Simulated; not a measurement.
# Single-point calculation of Ga5As4

The run: single-point calculation of Ga5As4, multiplicity 8. Method and program: UKS BLYP/def2-SVPD.

Some settings of this run were made unusual or wrong on purpose. The geometry comes from this level: r2SCAN-D4/def2-SVP.

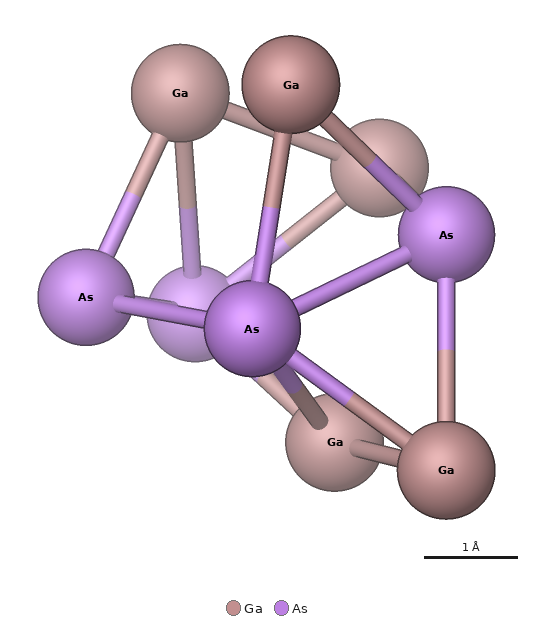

**Figure 1.** The structure as given in the input (ball-and-stick view, seen at a tilt). Sticks mark near contacts.

## Input
```yaml
crystal:
  periodic: [false, false, false]
  atoms:
    - {symbol: Ga, position_ang: [-0.417261, -2.319496, 0.084635]}
    - {symbol: Ga, position_ang: [-0.626715, 1.636053, -1.139550]}
    - {symbol: Ga, position_ang: [1.309254, -1.311073, 1.975076]}
    - {symbol: Ga, position_ang: [0.968423, 2.930584, 0.432290]}
    - {symbol: Ga, position_ang: [-2.095596, -0.508435, 0.634352]}
    - {symbol: As, position_ang: [1.753227, 0.472860, 0.017967]}
    - {symbol: As, position_ang: [0.798049, -1.150290, -1.749347]}
    - {symbol: As, position_ang: [-0.152954, 0.830853, 1.659713]}
    - {symbol: As, position_ang: [-1.536428, -0.581056, -1.915138]}
basis:
  gaussian: {orbitals: def2-SVPD}
magnetization: {spin_polarized: true, initial_magnetization: 7}
hamiltonian: {xc: {name: BLYP}}
scf: {omitted_lower_state_checks: [starts]}
```

Hardware: 6 threads of Intel Xeon @ 2.50GHz, 180 GiB of memory available, shared host.

Run as:
```bash
dft run in.yaml --threads 6 --pin off --events-out ev --progress --plain --max-ram 7833MiB
```

## Log
```
Functional definition: BLYP
  name "BLYP"
  cite "Becke, Phys. Rev. A 38, 3098 (1988) doi:10.1103/PhysRevA.38.3098"
  cite "Lee, Yang & Parr, Phys. Rev. B 37, 785 (1988) doi:10.1103/PhysRevB.37.785"
  parameter beta = 0.0042
  parameter a = 0.04918
  parameter b = 0.132
  parameter c = 0.2533
  parameter d = 0.349
  exchange = b88_x(beta = beta)
  correlation = lyp_c(a = a, b = b, c = c, d = d)
these checks for a lower state are left out or cut short: starts
3675 factors; their error is unknown
mean field evaluation 1: about -505202.0460 eV, gradient 4.4e1 eV
mean field evaluation 2: about -505165.8946 eV, gradient 8.5e1 eV
mean field evaluation 4: about -505205.8644 eV, gradient 1.3e1 eV
mean field evaluation 8: about -505206.9559 eV, gradient 2.4e0 eV
mean field evaluation 16: about -505206.8728 eV, gradient 2.2e-2 eV
mean field -505206.87276195 eV, -18566.0101324839 hartree, gradient 2.1e-5 eV, S^2 15.756582; 0 other end points of the search recorded, 0 dependent functions left out
reference -505206.87314352 eV, -18566.0101465066 hartree; 147, 140 occupied and 195, 202 virtual orbitals, 3675 factors
Total energy: -505206.87314352 eV, -18566.0101465066 hartree
Checks for a lower state left out: starts
```

## What the run reported

| quantity | value |
| --- | --- |
| outcome | converged |
| total energy | −505206.8731 eV |
| ⟨S²⟩ | 15.757 |
| SCF solution under orbital rotations | stable |
| wall time | 53 s (CPU time 4.4 min) |
| peak memory | 1.6 GiB |

## Diagnosis

A setting was made wrong on purpose: spin. The run converged all the same; its numbers are those of the faulty input and shouldn't be used.
